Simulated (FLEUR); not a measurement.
# A series of single points on Sc

System: Sc (P6₃/mmc, 2 atoms in the cell).
Method: Kohn-Sham DFT of a periodic cell, r2SCAN, all-electron, no spin polarisation (FLEUR MaX-R8.1 (later development tree)).

The 5 runs differ only in the geometry, by an even scaling of the cell at fixed fractional positions. The structure derives from an entry of the Crystallography Open Database.

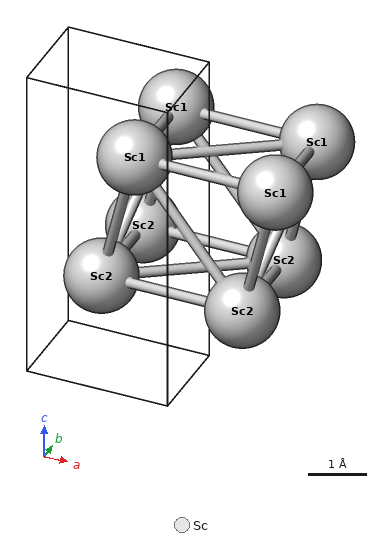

Figure 1. The structure of run 3 (ball-and-stick view of the cell of the calculation, repeated 2 × 2 × 1, seen slightly off an axis; atoms are numbered from 1 in the order of the input).

### Input of run 3
```
<?xml version="1.0" encoding="UTF-8" standalone="no"?>
<fleurInput fleurInputVersion="0.39">
   <comment>
      Sc                                                                                                  
   </comment>
   <calculationSetup>
      <cutoffs Kmax="4.1" Gmax="12.7" GmaxXC="12.7" numbands="0"/>
      <scfLoop itmax="60" minDistance="0.00001" maxIterBroyd="15" imix="Anderson" alpha="0.05" precondParam="0.0" spinf="2.0" sdNocoIR="T"/>
      <coreElectrons ctail="F" frcor="F" kcrel="0" coretail_lmax="0"/>
      <xcFunctional name="LibXC" relativisticCorrections="F">
         <LibXCName exchange="mgga_x_r2scan" correlation="mgga_c_r2scan"/>
         <AuxGGA exchange="117" correlation="130"/>
      </xcFunctional>
      <magnetism jspins="1"/>
      <soc l_soc="F" theta="0.0" phi="0.0" spav="F"/>
      <expertModes spex="0" secvar="F"/>
      <geometryOptimization l_f="F" forcealpha="1.0" forcemix="BFGS" epsdisp="0.00001" epsforce="0.00001"/>
      <ldaU l_linMix="F" mixParam="0.05" spinf="1.0"/>
   </calculationSetup>
   <cell>
      <bzIntegration valenceElectrons="22.0" mode="hist" fermiSmearingEnergy="0.00183747">
         <kPointListSelection listName="default-1"/>
         <!-- k-points included here -->
         <xi:include xmlns:xi="http://www.w3.org/2001/XInclude" href="kpts.xml"> </xi:include>
      </bzIntegration>
      <!-- symmetry operations included here -->
      <xi:include xmlns:xi="http://www.w3.org/2001/XInclude" href="sym.xml"> </xi:include>
      <bulkLattice scale="1.0">
         <bravaisMatrix>
            <row-1>    6.2531037463013996     0.0000000000000000     0.0000000000000000</row-1>
            <row-2>   -3.1265518731506998     5.4153466967537449     0.0000000000000000</row-2>
            <row-3>    0.0000000000000000     0.0000000000000000     9.9650927728531791</row-3>
         </bravaisMatrix>
      </bulkLattice>
   </cell>
   <atomSpecies>
      <species name="Scandium (Sc)" element="Sc" atomicNumber="21">
         <mtSphere radius="2.66" gridPoints="879" logIncrement="0.014"/>
         <atomicCutoffs lmax="11" lnonsphr="8"/>
         <electronConfig flipSpins="F">
            <coreConfig>(1s1/2) (2s1/2) (2p1/2) (2p3/2)</coreConfig>
            <valenceConfig>(3s1/2) (3p1/2) (3p3/2) (4s1/2) (3d3/2) (3d5/2)</valenceConfig>
            <stateOccupation state="(3d3/2)" spinUp="0.200000" spinDown="0.200000"/>
            <stateOccupation state="(3d5/2)" spinUp="0.300000" spinDown="0.300000"/>
         </electronConfig>
         <energyParameters s="4" p="4" d="3" f="4"/>
         <lo type="SCLO" l="0" n="3" eDeriv="0"/>
         <lo type="SCLO" l="1" n="3" eDeriv="0"/>
         <lo type="SCLO" l="1" n="3" eDeriv="1"/>
         <lo type="SCLO" l="2" n="3" eDeriv="2"/>
         <lo type="SCLO" l="3" n="4" eDeriv="2"/>
      </species>
   </atomSpecies>
   <atomGroups>
      <atomGroup species="Scandium (Sc)">
         <relPos label="                   1">-1.000/3.000 1.000/3.000 -1.000/4.000</relPos>
         <relPos label="                   2">1.000/3.000 -1.000/3.000 1.000/4.000</relPos>
         <force calculate="T" relaxXYZ="TTT"/>
      </atomGroup>
   </atomGroups>
   <output dos="F" band="F" slice="F">
      <checks vchk="F" cdinf="F"/>
      <bandDOS minEnergy="-.5*Htr" maxEnergy="0.5*Htr" sigma="0.015" storeEVData="T"/>
      <vacuumDOS vacdos="F" integ="F" star="F" nstars="0" locx1="0.0" locy1="0.0" locx2="0.0" locy2="0.0" nstm="0" tworkf="0.0"/>
      <unfoldingBand unfoldBand="F" supercellX="1" supercellY="1" supercellZ="1"/>
      <plotting iplot="0" polar="F">
         <plot TwoD="T" vec1="  1.0  0.0  0.0" vec2="  0.0  1.0  0.0" vec3="  0.0  0.0  1.0" zero="  0.0  0.0  0.0" file="plot"/>
      </plotting>
      <chargeDensitySlicing numkpt="0" minEigenval="0.0" maxEigenval="0.0" nnne="0" pallst="F"/>
      <specialOutput eonly="F"/>
      <moessbauerParams electricFieldGradient="T" isomerShift="T" coreHyperfine="T" valenceHyperfine="T"/>
      <magneticCircularDichroism mcd="F" energyLo="-10.0" energyUp="0.0"/>
   </output>
  <!-- We include the file relax.xml here to enable relaxations (see documentation) -->
  <xi:include xmlns:xi="http://www.w3.org/2001/XInclude" href="relax.xml"> <xi:fallback/> </xi:include>
</fleurInput>
```

Run 2 has the same physical settings and fractional positions; its lattice vectors (Å) are:
```
   3.264278    0.000000    0.000000
  -1.632139    2.826948    0.000000
   0.000000    0.000000    5.202030
```

### Results, with one run withheld

```tsv
run	volume per atom (Å³)	free energy per atom, from the lowest run given (meV)
1	23.502	16.09
2	24.002	?
3	25.002	0.00
4	26.002	7.00
5	26.502	14.98
```

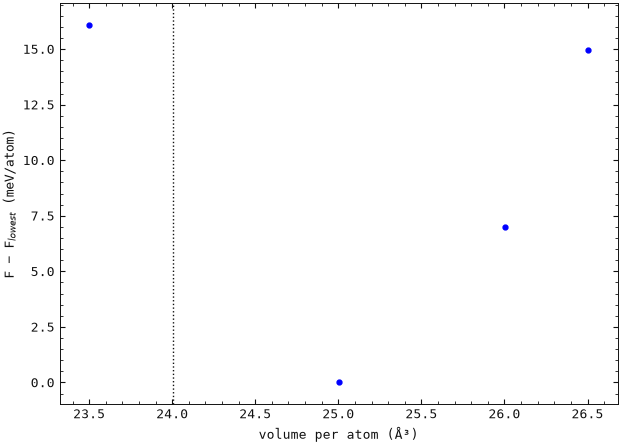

Figure 2. Free energy per atom of the runs given; the dotted line marks run 2.

Estimate the energy of run 2 from the others.

A quadratic polynomial in V^(−2/3) (the Birch–Murnaghan form), fitted to the 4 runs given, misses them by at most 0.05 meV per atom. With x = V^(−2/3) − 0.11632 Å⁻², it reads F = 0.39179 − 1107.4 x + 7.0728e+05 x² (meV per atom). At run 2 it gives 6.66 meV per atom, and the run itself gives 6.76. The fit has its minimum at 24.954 Å³ per atom, where V d²F/dV² gives 55.4 GPa. Cell shape and fractional positions are held, so this is the stiffness under even scaling; the relaxed bulk modulus wasn't computed.

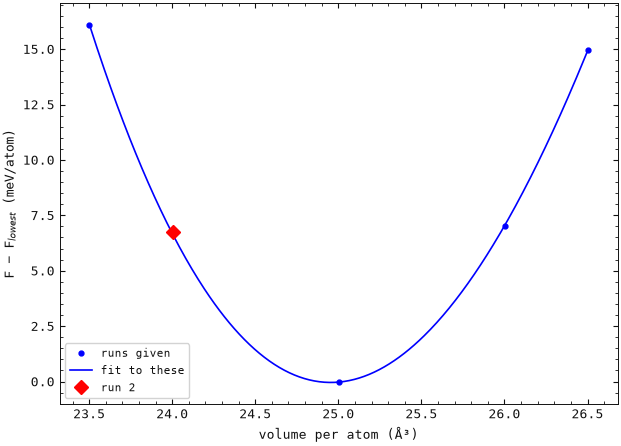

Figure 3. The fit and the withheld run.

### End of the output (run 2)
```
[...]
The functional 'Perdew, Burke & Ernzerhof' is a correlation functional, it belongs to the 'GGA' family and is defined in the reference(s):
[1] J. P. Perdew, K. Burke, and M. Ernzerhof.,  Phys. Rev. Lett. 77, 3865 (1996)
[2] J. P. Perdew, K. Burke, and M. Ernzerhof.,  Phys. Rev. Lett. 78, 1396 (1997)
 Using same functional for VXC and EXC

 Iteration:    11   Distance:       0.00030967 me/bohr^3
The functional 'Hammer, Hansen, and Norskov' is an exchange functional, it belongs to the 'GGA' family and is defined in the reference(s):
[1] B. Hammer, L. B. Hansen, and J. K. Nørskov.,  Phys. Rev. B 59, 7413 (1999)
The functional 'Perdew, Burke & Ernzerhof' is a correlation functional, it belongs to the 'GGA' family and is defined in the reference(s):
[1] J. P. Perdew, K. Burke, and M. Ernzerhof.,  Phys. Rev. Lett. 77, 3865 (1996)
[2] J. P. Perdew, K. Burke, and M. Ernzerhof.,  Phys. Rev. Lett. 78, 1396 (1997)
 Using same functional for VXC and EXC

 Iteration:    12   Distance:       0.00030407 me/bohr^3
The functional 'Hammer, Hansen, and Norskov' is an exchange functional, it belongs to the 'GGA' family and is defined in the reference(s):
[1] B. Hammer, L. B. Hansen, and J. K. Nørskov.,  Phys. Rev. B 59, 7413 (1999)
The functional 'Perdew, Burke & Ernzerhof' is a correlation functional, it belongs to the 'GGA' family and is defined in the reference(s):
[1] J. P. Perdew, K. Burke, and M. Ernzerhof.,  Phys. Rev. Lett. 77, 3865 (1996)
[2] J. P. Perdew, K. Burke, and M. Ernzerhof.,  Phys. Rev. Lett. 78, 1396 (1997)
 Using same functional for VXC and EXC

 Iteration:    13   Distance:       0.00007051 me/bohr^3
The functional 'Hammer, Hansen, and Norskov' is an exchange functional, it belongs to the 'GGA' family and is defined in the reference(s):
[1] B. Hammer, L. B. Hansen, and J. K. Nørskov.,  Phys. Rev. B 59, 7413 (1999)
The functional 'Perdew, Burke & Ernzerhof' is a correlation functional, it belongs to the 'GGA' family and is defined in the reference(s):
[1] J. P. Perdew, K. Burke, and M. Ernzerhof.,  Phys. Rev. Lett. 77, 3865 (1996)
[2] J. P. Perdew, K. Burke, and M. Ernzerhof.,  Phys. Rev. Lett. 78, 1396 (1997)
 Using same functional for VXC and EXC

 Iteration:    14   Distance:       0.00000994 me/bohr^3

 ********************************************************************
 Run finished successfully
 Stop message:
   all done
 ********************************************************************
```

Wall times with 2 atoms in the input: r2SCAN band structure, 44 s; r2SCAN equation of state (4 runs), 37 to 56 s each. They ran on one thread of Arm Neoverse V1. Launch command of the longest: `inpgen -f crystal.txt -profile fastHighL; fleur_MPI`. The times give a sense of scale, and aren't a controlled comparison. The hosts were shared, so the times are rough.
